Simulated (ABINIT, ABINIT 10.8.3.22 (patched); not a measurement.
# How slowly RPA converges: NaH (Fm-3m)

How does the RPA correlation energy of NaH (Fm-3m) approach its basis limit?

Main program and level: ABINIT 10.8.3.22 (patched build); PBE and many-body steps on it, plane waves.

### 1. Starting point

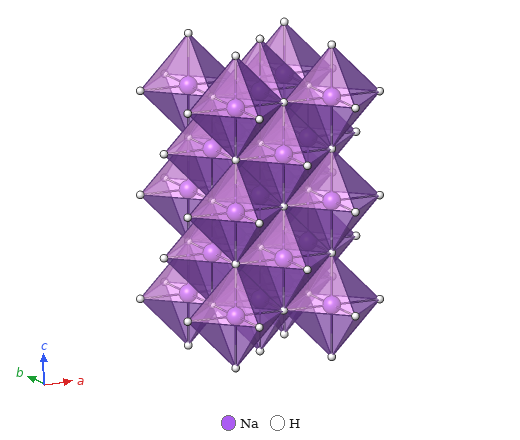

The starting structure, seen from a free direction (sodium purple, hydrogen white). 1×1×2 cells are drawn. This picture shows the conventional cell, with its axes. Some periodic images of atoms are drawn too.

The cell and positions are those that the Materials Project relaxed with its own functionals (PBE, PBE+U or r2SCAN), kept fixed.

### 2. Empty states on the mesh, 4×4×4 mesh, 168 bands

This step: ABINIT 10.8.3.22 (patched build); DFT, PBE, plane waves, norm-conserving pseudopotentials.

The sums over transitions need many empty states on a uniform mesh; this step solves for them.

The input, run.abi:

```
acell 3*1.0 Angstrom
rprim 
  -0.000000000000 2.386421665200 2.386421665200
  2.386421665200 -0.000000000000 2.386421665200
  2.386421665200 2.386421665200 -0.000000000000
ntypat 2
znucl 11 1
natom 2
typat 1 2
xred 
  0.000000000000 0.000000000000 0.000000000000
  0.500000000000 0.500000000000 0.500000000000
pp_dirpath "pseudos"
pseudos "Na.upf, H.upf"
ecut 38
ngkpt 4 4 4
nshiftk 1
shiftk 0 0 0
kptopt 1
chksymbreak 0
iscf -2
irdden 1
istwfk *1
nband 168
nbdbuf 14
tolwfr 1e-09
nstep 60
prtvol 0
indata_prefix "in"
outdata_prefix "out"
tmpdata_prefix "tmp"
```

The run is started by

```bash
> abinit run.abi > log
```

Numbers of over 12 decimals in the logs are rounded to 6 here.

The log of the run:

```text
.Version 10.8.3.22 of ABINIT. v10.8.2 released Aug 2026.

 Symmetries : space group Fm -3 m (#225); Bravais cF (face-center cubic)
[... echo of the input left out ...]
== DATASET  1 ==================================================================
-   mpi_nproc: 1, omp_nthreads: -1 (-1 if OMP is not activated)

--- !DatasetInfo
iteration_state: {dtset: 1, }
dimensions: {natom: 2, nkpt: 8, mband: 168, nsppol: 1, nspinor: 1, nspden: 1, mpw: 2085, }
cutoff_energies: {ecut:  38.0, pawecutdg:  -1.0, }
electrons: {nelect:   1.00000000E+01, charge:   0.00000000E+00, occopt:   1.00000000E+00, tsmear:   1.00000000E-02, }

 Real(R)+Recip(G) space primitive vectors, cartesian coordinates (Bohr,Bohr^-1):
 R(1)=  0.0000000  4.5096834  4.5096834  G(1)= -0.1108725  0.1108725  0.1108725
 R(2)=  4.5096834  0.0000000  4.5096834  G(2)=  0.1108725 -0.1108725  0.1108725
 R(3)=  4.5096834  4.5096834  0.0000000  G(3)=  0.1108725  0.1108725 -0.1108725
 Unit cell volume ucvol=  1.8342906E+02 bohr^3
 Angles (23,13,12)=  6.00000000E+01  6.00000000E+01  6.00000000E+01 degrees

 getcut: wavevector=  0.0000  0.0000  0.0000  ngfft=  36  36  36
         ecut(hartree)=     38.000   => boxcut(ratio)=   2.03416

--- Pseudopotential description ------------------------------------------------
- Na Generated using ONCVPSP code by D. R. Hamann
- 11.00000   9.00000  171031                  znucl, zion, pspdat
12 -101130 1 -1 1992                          pspcod,pspxc,lmax,lloc,mmax
     nproj     2     2
  pspatm : epsatm=    9.36084378
         --- l  ekb(1:nproj) -->
             0    2.667291   -0.676599
             1   -6.743718   -2.407365
 pspatm: atomic psp has been read  and splines computed

- H Generated using ONCVPSP code by D. R. Hamann
-  1.00000   1.00000  171031                  znucl, zion, pspdat
12 -101130 1 -1 1166                          pspcod,pspxc,lmax,lloc,mmax
     nproj     2     1
  pspatm : epsatm=    0.36186929
         --- l  ekb(1:nproj) -->
             0   -1.701123   -0.534484
             1   -0.503321
 pspatm: atomic psp has been read  and splines computed

--------------------------------------------------------------------------------

================================================================================
 prteigrs : about to open file out_EIG
 Non-SCF case, kpt    1 (  0.00000  0.00000  0.00000), residuals and eigenvalues=
  1.17E-11  8.97E-11  9.06E-11  1.46E-10  2.54E-10  2.34E-11  1.25E-11  1.33E-11
  4.14E-10  2.68E-11  2.10E-11  6.34E-10  1.28E-11  2.77E-11  6.99E-10  5.41E-11
  2.82E-11  2.84E-11  2.70E-11  2.55E-11  2.57E-11  2.54E-11  2.44E-11  2.80E-11
[...]
-1.8628E+00 -8.2977E-01 -8.2977E-01 -8.2977E-01 -1.5514E-01  3.7653E-01
  5.6757E-01  5.6757E-01  5.6757E-01  5.9999E-01  5.9999E-01  5.9999E-01
  6.3341E-01  7.6428E-01  7.6428E-01  8.8343E-01  8.8343E-01  8.8343E-01
[...]
6.3306E+00  6.3452E+00  6.3452E+00  6.3452E+00  6.3486E+00  6.3486E+00
  6.3486E+00  6.4310E+00  6.4321E+00  6.4330E+00  6.4330E+00  6.4359E+00
 prteigrs : prtvol=0 or 1, do not print more k-points.

--- !ResultsGS
iteration_state: {dtset: 1, }
comment   : Summary of ground state results
lattice_vectors:
- [ -0.0000000,   4.5096834,   4.5096834, ]
- [  4.5096834,  -0.0000000,   4.5096834, ]
- [  4.5096834,   4.5096834,  -0.0000000, ]
lattice_lengths: [   6.37766,    6.37766,    6.37766, ]
lattice_angles: [ 60.000,  60.000,  60.000, ] # degrees, (23, 13, 12)
lattice_volume:   1.8342906E+02
convergence: {deltae:  0.000E+00, res2:  0.000E+00, residm:  9.846E-10, diffor:  0.000E+00, }
etotal    :  -4.63113239E+01
entropy   :   0.00000000E+00
fermie    :  -1.85221226E-02
cartesian_stress_tensor: null
pressure_GPa: null
xred      :
- [  0.0000E+00,   0.0000E+00,   0.0000E+00, Na]
- [  5.0000E-01,   5.0000E-01,   5.0000E-01,  H]
cartesian_forces: null
force_length_stats: {min: null, max: null, mean: null, }

 Integrated electronic density in atomic spheres:
 ------------------------------------------------
 Atom  Sphere_radius  Integrated_density
    1        2.00000          7.95583987
    2        2.00000          1.20983588
================================================================================

 ----iterations are completed or convergence reached----

 Mean square residual over all n,k,spin=   24.909E-11; max=  98.462E-11
 reduced coordinates (array xred) for    2 atoms
       0.000000000000      0.000000000000      0.000000000000
       0.500000000000      0.500000000000      0.500000000000

 cartesian coordinates (angstrom) at end:
    1      0.000000     0.000000     0.000000
    2      2.386422     2.386422     2.386422
 length scales=  1.889726125908  1.889726125908  1.889726125908 bohr
              =  1.000000000000  1.000000000000  1.000000000000 angstroms
 prteigrs : about to open file out_EIG
 Eigenvalues (hartree) for nkpt=   8  k points:
 kpt#   1, nband=168, wtk=  0.01563, kpt=  0.0000  0.0000  0.0000 (reduced coord)
[...]
6.32521    6.32521    6.33059    6.33059    6.33059    6.34519    6.34519    6.34519
   6.34862    6.34862    6.34862    6.43099    6.43207    6.43302    6.43302    6.43587
 prteigrs : prtvol=0 or 1, do not print more k-points.

== END DATASET(S) ==============================================================
================================================================================

 -outvars: echo values of variables after computation  --------
            nband         168
             nkpt           8
          spgroup         225
 [... the other variables as echoed above ...]

 Calculation completed.
```

It took 67 s on 1 MPI rank of Arm Neoverse V2, shared host; peak memory 0.1 GiB.

This step gave:

- gap: 3.829 eV
- k of the valence top: -0.25, 0.5, 0.25
- k of the conduction bottom: 0.5, 0, 0
- least direct gap: 4.708 eV
- k points computed: 8
- lowest point of the top converged band, above the valence top: 171.9890 eV

On this mesh the gap is 3.829 eV.

The density comes from a self-consistent run that is not shown.

### 3. RPA energy: 4×4×4 mesh, 29 bands, screening to 65.3 eV

The RPA dielectric matrix is built and inverted for each q.

This step: RPA screening on PBE, plane waves, norm-conserving pseudopotentials.

Changes to run.abi since step 2:

```diff
@@ -20,10 +20,15 @@
 chksymbreak 0
-iscf -2
-irdden 1
 istwfk *1
-nband 168
-nbdbuf 14
-tolwfr 1e-09
-nstep 60
-prtvol 0
+occopt 1
+irdwfk 1
+optdriver 3
+nband 29
+ecuteps 2.4
+inclvkb 2
+awtr 1
+symchi 1
+gwcalctyp 1
+nfreqre 0
+nfreqim 8
+gwrpacorr 1
 indata_prefix "in"
```

The run is started by

```bash
> abinit run.abi > log
```

The log of the run:

```text
.Version 10.8.3.22 of ABINIT. v10.8.2 released Aug 2026.

 Symmetries : space group Fm -3 m (#225); Bravais cF (face-center cubic)
[... echo of the input left out ...]
== DATASET  1 ==================================================================
-   mpi_nproc: 1, omp_nthreads: -1 (-1 if OMP is not activated)

--- !DatasetInfo
iteration_state: {dtset: 1, }
dimensions: {natom: 2, nkpt: 8, mband: 29, nsppol: 1, nspinor: 1, nspden: 1, mpw: 2085, }
cutoff_energies: {ecut:  38.0, pawecutdg:  -1.0, }
electrons: {nelect:   1.00000000E+01, charge:   0.00000000E+00, occopt:   1.00000000E+00, tsmear:   1.00000000E-02, }

 SCREENING: Calculation of the susceptibility and dielectric matrices

 Based on a program developped by R.W. Godby, V. Olevano, G. Onida, and L. Reining.
 Incorporated in ABINIT by V. Olevano, G.-M. Rignanese, and M. Torrent.
.Using double precision arithmetic ; gwpc =  8

[... cell and pseudopotentials left out ...]
--------------------------------------------------------------------------------

 ==== K-mesh for the wavefunctions ====
 Number of points in the irreducible wedge :     8
[... list of points left out ...]
 Together with 48 symmetry operations and time-reversal symmetry
 yields    64 points in the full Brillouin Zone.

 ==== Q-mesh for the screening function ====
 Number of points in the irreducible wedge :     8
[... list of points left out ...]
 Together with 48 symmetry operations and time-reversal symmetry
 yields    64 points in the full Brillouin Zone.

 setmesh: FFT mesh size selected  =    24x   24x   24
          total number of points  =        13824

 vcoul_init : cutoff-mode = AUXILIARY_FUNCTION
 q-points for optical limit:   1
     1)      0.000010    0.000020    0.000030

- screening: taking advantage of time-reversal symmetry
- Maximum band index for partially occupied states nbvw = 5
- Remaining bands to be divided among processors   nbcw = 24
- Number of bands treated by each node ~24

 Number of electrons calculated from density =   10.0000; Expected =   10.0000
 average of density, n =  0.054517
 r_s =    1.6360
 omega_plasma =   22.5228 [eV]

 calculating chi0 at frequencies [eV] :
  1    0.000000E+00    0.000000E+00
  2    0.000000E+00    1.343289E+03
  3    0.000000E+00    2.404413E+02
[...]
8    0.000000E+00    3.079585E+00
  9    0.000000E+00    5.512287E-01

--------------------------------------------------------------------------------
  q-point number  1        q = ( 0.000000, 0.000000, 0.000000) [r.l.u.]
--------------------------------------------------------------------------------
[... chi0 elements left out ...]
  [... further frequencies ...]

 For q-point:  0.000010 0.000020 0.000030
  dielectric constant =   2.8784
  dielectric constant without local fields =   3.1850

  Average fulfillment of the sum rule on Im[epsilon] for q-point    1 :     35.54  [%]
[... wings left out ...]
  q-point number  2        q = ( 0.250000, 0.000000, 0.000000) [r.l.u.]
--------------------------------------------------------------------------------
[... chi0 elements left out ...]
  [... further frequencies ...]

  Average fulfillment of the sum rule on Im[epsilon] for q-point    2 :     46.98  [%]

 [... 6 further q-points ...]
```

Run time: 4.5 s. Hardware: 1 MPI rank; peak memory 0.12 GiB.

Numbers from this step:

- ε∞ with local fields, on this mesh, along the program's q direction: 2.878
- the same without local fields: 3.185
- plasma frequency: 22.52 eV
- plane waves in the screening matrix: 27
- RPA correlation energy: -2.008 eV

Local fields lower ε∞ by 10 %. On a Γ-centred mesh this coarse the value itself is usually too large, while a short band sum pulls it down.

### 4. RPA energy: 4×4×4 mesh, 57 bands, screening to 108.8 eV

Changes to run.abi since step 3:

```diff
@@ -24,4 +24,4 @@
 optdriver 3
-nband 29
-ecuteps 2.4
+nband 57
+ecuteps 4
 inclvkb 2
```

The run is started by

```bash
> abinit run.abi > log
```

The log of the run:

```text
.Version 10.8.3.22 of ABINIT. v10.8.2 released Aug 2026.

 Symmetries : space group Fm -3 m (#225); Bravais cF (face-center cubic)
[... echo of the input left out ...]
== DATASET  1 ==================================================================
-   mpi_nproc: 1, omp_nthreads: -1 (-1 if OMP is not activated)

--- !DatasetInfo
iteration_state: {dtset: 1, }
dimensions: {natom: 2, nkpt: 8, mband: 57, nsppol: 1, nspinor: 1, nspden: 1, mpw: 2085, }
cutoff_energies: {ecut:  38.0, pawecutdg:  -1.0, }
electrons: {nelect:   1.00000000E+01, charge:   0.00000000E+00, occopt:   1.00000000E+00, tsmear:   1.00000000E-02, }

 SCREENING: Calculation of the susceptibility and dielectric matrices

 Based on a program developped by R.W. Godby, V. Olevano, G. Onida, and L. Reining.
 Incorporated in ABINIT by V. Olevano, G.-M. Rignanese, and M. Torrent.
.Using double precision arithmetic ; gwpc =  8

[... cell and pseudopotentials left out ...]
--------------------------------------------------------------------------------

 ==== K-mesh for the wavefunctions ====
 Number of points in the irreducible wedge :     8
[...]
- Number of bands treated by each node ~52

 Number of electrons calculated from density =   10.0000; Expected =   10.0000
 average of density, n =  0.054517
 r_s =    1.6360
 omega_plasma =   22.5228 [eV]

 calculating chi0 at frequencies [eV] :
  1    0.000000E+00    0.000000E+00
  2    0.000000E+00    1.343289E+03
  3    0.000000E+00    2.404413E+02
[...]
8    0.000000E+00    3.079585E+00
  9    0.000000E+00    5.512287E-01

--------------------------------------------------------------------------------
  q-point number  1        q = ( 0.000000, 0.000000, 0.000000) [r.l.u.]
--------------------------------------------------------------------------------
[... chi0 elements left out ...]
  [... further frequencies ...]

 For q-point:  0.000010 0.000020 0.000030
  dielectric constant =   2.8897
  dielectric constant without local fields =   3.1968

  Average fulfillment of the sum rule on Im[epsilon] for q-point    1 :     53.38  [%]
[... wings left out ...]
  q-point number  2        q = ( 0.250000, 0.000000, 0.000000) [r.l.u.]
--------------------------------------------------------------------------------
[... chi0 elements left out ...]
  [... further frequencies ...]

  Average fulfillment of the sum rule on Im[epsilon] for q-point    2 :     64.67  [%]

 [... 6 further q-points ...]
```

Wall time 10 s (1 MPI rank); peak memory 0.17 GiB.

Numbers from this step:

```yaml
eps_infinity_with_local_fields_on_this_mesh_along_the_program_s_q_direction: 2.890
the_same_without_local_fields: 3.197
plasma_frequency: 22.52 eV
plane_waves_in_the_screening_matrix: 65
rpa_correlation_energy: -3.299 eV
```

### 5. RPA energy: 4×4×4 mesh, 101 bands, screening to 163.3 eV

Changes to run.abi since step 4:

```diff
@@ -24,4 +24,4 @@
 optdriver 3
-nband 57
-ecuteps 4
+nband 101
+ecuteps 6
 inclvkb 2
```

The run is started by

```bash
> abinit run.abi > log
```

The log of the run:

```text
.Version 10.8.3.22 of ABINIT. v10.8.2 released Aug 2026.

 Symmetries : space group Fm -3 m (#225); Bravais cF (face-center cubic)
[... echo of the input left out ...]
== DATASET  1 ==================================================================
-   mpi_nproc: 1, omp_nthreads: -1 (-1 if OMP is not activated)

--- !DatasetInfo
iteration_state: {dtset: 1, }
dimensions: {natom: 2, nkpt: 8, mband: 101, nsppol: 1, nspinor: 1, nspden: 1, mpw: 2085, }
cutoff_energies: {ecut:  38.0, pawecutdg:  -1.0, }
[...]
[... chi0 elements left out ...]
  [... further frequencies ...]

 For q-point:  0.000010 0.000020 0.000030
  dielectric constant =   2.8931
  dielectric constant without local fields =   3.2012

  Average fulfillment of the sum rule on Im[epsilon] for q-point    1 :     69.07  [%]
[... wings left out ...]
  q-point number  2        q = ( 0.250000, 0.000000, 0.000000) [r.l.u.]
--------------------------------------------------------------------------------
[... chi0 elements left out ...]
  [... further frequencies ...]

  Average fulfillment of the sum rule on Im[epsilon] for q-point    2 :     79.11  [%]

 [... 6 further q-points ...]
```

It took 34 s on 1 MPI rank; peak memory 0.28 GiB.

This step gave:

* ε∞ with local fields, on this mesh, along the program's q direction: 2.893
* the same without local fields: 3.201
* plasma frequency: 22.52 eV
* plane waves in the screening matrix: 137
* RPA correlation energy: -4.900 eV

### 6. RPA energy: 4×4×4 mesh, 154 bands, screening to 215 eV

Changes to run.abi since step 5:

```diff
@@ -24,4 +24,4 @@
 optdriver 3
-nband 101
-ecuteps 6
+nband 154
+ecuteps 7.9
 inclvkb 2
```

The run is started by

```bash
> abinit run.abi > log
```

The log of the run:

```text
.Version 10.8.3.22 of ABINIT. v10.8.2 released Aug 2026.

 Symmetries : space group Fm -3 m (#225); Bravais cF (face-center cubic)
[... echo of the input left out ...]
== DATASET  1 ==================================================================
-   mpi_nproc: 1, omp_nthreads: -1 (-1 if OMP is not activated)

--- !DatasetInfo
iteration_state: {dtset: 1, }
dimensions: {natom: 2, nkpt: 8, mband: 154, nsppol: 1, nspinor: 1, nspden: 1, mpw: 2085, }
cutoff_energies: {ecut:  38.0, pawecutdg:  -1.0, }
[...]
[... chi0 elements left out ...]
  [... further frequencies ...]

 For q-point:  0.000010 0.000020 0.000030
  dielectric constant =   2.8940
  dielectric constant without local fields =   3.2029

  Average fulfillment of the sum rule on Im[epsilon] for q-point    1 :     80.70  [%]
[... wings left out ...]
  q-point number  2        q = ( 0.250000, 0.000000, 0.000000) [r.l.u.]
--------------------------------------------------------------------------------
[... chi0 elements left out ...]
  [... further frequencies ...]

  Average fulfillment of the sum rule on Im[epsilon] for q-point    2 :     89.16  [%]

 [... 6 further q-points ...]
```

Run time: 71 s. Hardware: 1 MPI rank; peak memory 0.4 GiB.

This step gave:

```
ε∞ with local fields, on this mesh, along the program's q direction : 2.894
the same without local fields                                       : 3.203
plasma frequency                                                    : 22.52 eV
plane waves in the screening matrix                                 : 181
RPA correlation energy                                              : -6.017 eV
```

### 7. RPA energy: 4×4×4 mesh, 57 bands, screening to 136.1 eV, 14 frequencies

Changes to run.abi since step 6:

```diff
@@ -24,4 +24,4 @@
 optdriver 3
-nband 154
-ecuteps 7.9
+nband 57
+ecuteps 5
 inclvkb 2
@@ -31,3 +31,3 @@
 nfreqre 0
-nfreqim 8
+nfreqim 14
 gwrpacorr 1
```

The run is started by

```bash
> abinit run.abi > log
```

The log of the run:

```text
.Version 10.8.3.22 of ABINIT. v10.8.2 released Aug 2026.

 Symmetries : space group Fm -3 m (#225); Bravais cF (face-center cubic)
[... echo of the input left out ...]
== DATASET  1 ==================================================================
-   mpi_nproc: 1, omp_nthreads: -1 (-1 if OMP is not activated)

--- !DatasetInfo
iteration_state: {dtset: 1, }
dimensions: {natom: 2, nkpt: 8, mband: 57, nsppol: 1, nspinor: 1, nspden: 1, mpw: 2085, }
cutoff_energies: {ecut:  38.0, pawecutdg:  -1.0, }
[...]
[... chi0 elements left out ...]
  [... further frequencies ...]

 For q-point:  0.000010 0.000020 0.000030
  dielectric constant =   2.8896
  dielectric constant without local fields =   3.1968

  Average fulfillment of the sum rule on Im[epsilon] for q-point    1 :     52.59  [%]
[... wings left out ...]
  q-point number  2        q = ( 0.250000, 0.000000, 0.000000) [r.l.u.]
--------------------------------------------------------------------------------
[... chi0 elements left out ...]
  [... further frequencies ...]

  Average fulfillment of the sum rule on Im[epsilon] for q-point    2 :     64.44  [%]

 [... 6 further q-points ...]
```

It took 20 s on 1 MPI rank; peak memory 0.18 GiB.

Numbers from this step:

- ε∞ with local fields, on this mesh, along the program's q direction: 2.890
- the same without local fields: 3.197
- plasma frequency: 22.52 eV
- plane waves in the screening matrix: 113
- RPA correlation energy: -3.786 eV

### 8. The rungs together

Times are wall times on 1 MPI rank of Arm Neoverse V2, shared host, good to a factor of about two.

| bands | cutoff (eV) | plane waves | frequencies | E_c (eV/atom) | time |
| --- | --- | --- | --- | --- | --- |
| 29 | 65.3 | 27 | 8 | -1.004 | 4.5 s |
| 57 | 108.8 | 65 | 8 | -1.649 | 10 s |
| 101 | 163.3 | 137 | 8 | -2.450 | 34 s |
| 154 | 215 | 181 | 8 | -3.009 | 71 s |
| 57 | 136.1 | 113 | 14 | -1.893 | 20 s |

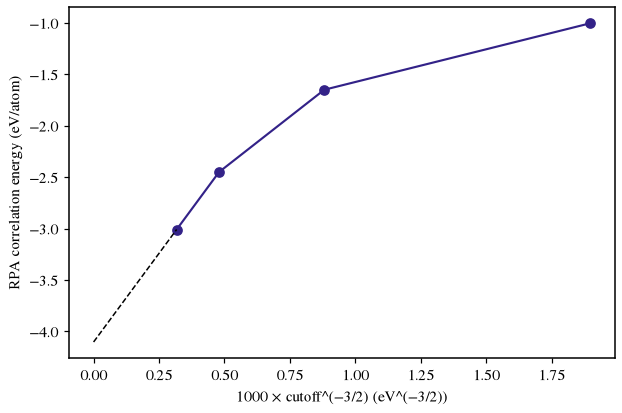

Correlation energy against the cutoff to the power −3/2; dashed, the line to the limit.

### 9. Summary of results

```
4×4×4 mesh, 29 bands, screening to 65.3 eV   : -1.004 eV/atom
4×4×4 mesh, 57 bands, screening to 108.8 eV  : -1.649 eV/atom
4×4×4 mesh, 101 bands, screening to 163.3 eV : -2.450 eV/atom
4×4×4 mesh, 154 bands, screening to 215 eV   : -3.009 eV/atom
limit by the two highest rungs               : -4.10 eV/atom
```

What this shows: Rows off the diagonal of bands and cutoff are checks and stay out of the ladder. The energy is still falling: −0.559 eV/atom over the last rung. A line in cutoff^(−3/2) puts the limit near -4.10 eV/atom, 36 % beyond the top rung; the pair below gives -3.40, so the estimate is rough. The value holds the valence electrons of these pseudopotentials alone, on one mesh; differences between structures converge far faster than the total.

[Paths, hosts, dates, memory and timing lines, banners, echoed tables and standing remarks are left out of the program output.]

[Logs are printed without paths, hosts, clocks, repeated set-up lines and the standing remarks that a program may print on its own settings, such as how far it seeks lower states.]

[Runs of the session that timed out or met a known fault of the program may be left out.]

[Hosts, paths, dates, database ids (printed as entryN), source tags and the programs' standing remarks are cut or masked in the printed files.]

[G0W0 gaps are taken among the corrected bands and points alone; a level outside them can change the order at an edge.]

[Where the unnamed code stands beside ABINIT at settings called matched, ABINIT's density can come from a denser mesh and the files from another edition; pairs whose starting gaps differed by over 0.03 eV were left out, so agreement reads better than it is.]
